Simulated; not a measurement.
# Formation energy of H_i in AlP

An H interstitial, placed at a bond centre next to P (H_i) in AlP (F4̄3m), in a supercell of 54 atoms. The total energies were computed with r²SCAN. Formation energies are given with chemical potentials of the pure elements. The solid line is the lowest formation energy, dotted lines continue each charge state, and the slope is the charge.

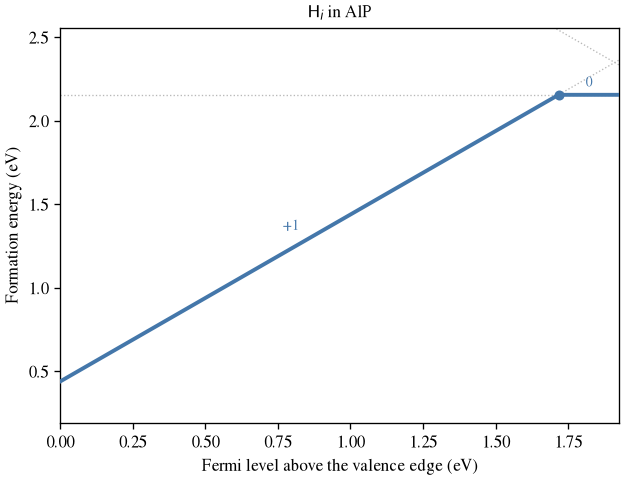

**Which charge state is the lowest with the Fermi level 1.5 eV above the valence edge, and what does the defect cost there?** +1, at 1.94 eV.

**Where is the level ε(+1/0)?** 1.72 eV above the valence edge, which is 0.21 eV below the conduction edge.

Charge states from +1 to −1 were run. Only this site was run; in some charge states another one may be lower. The corrections for finite cell size reach 0.20 eV. The gap is 1.92 eV in r²SCAN, as a rule still less than the measured one. The chemical potential of H is that of the pure element; where a compound with the host's elements holds it more firmly, the true limit is lower, which raises all these energies alike and leaves the levels alone.

Wall times in the study that this comes from, which may hold more runs than are used here, all on 4 threads of Arm Neoverse V1, shared host:

| run | level | formula | atoms | charge | k-mesh | cutoff | runs | wall time |
| --- | --- | --- | --- | --- | --- | --- | --- | --- |
| relaxation of atoms | r2SCAN | Al27P27H | 55 | -1 | 2×2×2 | 500 eV | 1 | 7.9 min |
| relaxation of atoms | r2SCAN, spin-polarised | Al27P27H | 55 | 0 | 2×2×2 | 500 eV | 1 | 24 min |
| relaxation of atoms | r2SCAN | Al27P27H | 55 | +1 | 2×2×2 | 500 eV | 1 | 6.7 min |
| relaxation of atoms | r2SCAN, spin-polarised | Al27P27H | 55 | -1 | 2×2×2 | 500 eV | 1 | 16 min |
| relaxation of atoms | r2SCAN | AlP | 2 | 0 | 6×6×6 | 500 eV | 1 | 1.8 s |
| SCF, from a saved state | r2SCAN | Al27P27H | 55 | -1 | 2×2×2 | 500 eV | 1 | 48 s |
| SCF, from a saved state | r2SCAN, spin-polarised | Al27P27H | 55 | 0 | 2×2×2 | 500 eV | 3 | 3.5 min each |
| SCF and fields at the nuclei, from a saved state | r2SCAN, spin-polarised | Al27P27H | 55 | 0 | 2×2×2 | 500 eV | 1 | 95 s |
| SCF, from a saved state | r2SCAN | Al27P27H | 55 | +1 | 2×2×2 | 500 eV | 1 | 49 s |
| SCF and fields at the nuclei, from a saved state | r2SCAN, spin-polarised | Al27P27H | 55 | -1 | 2×2×2 | 500 eV | 1 | 94 s |
| SCF and bands | r2SCAN | AlP | 2 | 0 | 6×6×6 | 500 eV | 1 | 2.7 s |
| place-levels (post-processing) | r2SCAN | Al27P27H | 55 | 0 | – | – | 1 | 0.44 s |

Each time is that of one step. Some steps read the files of earlier runs, which need not all be listed here.
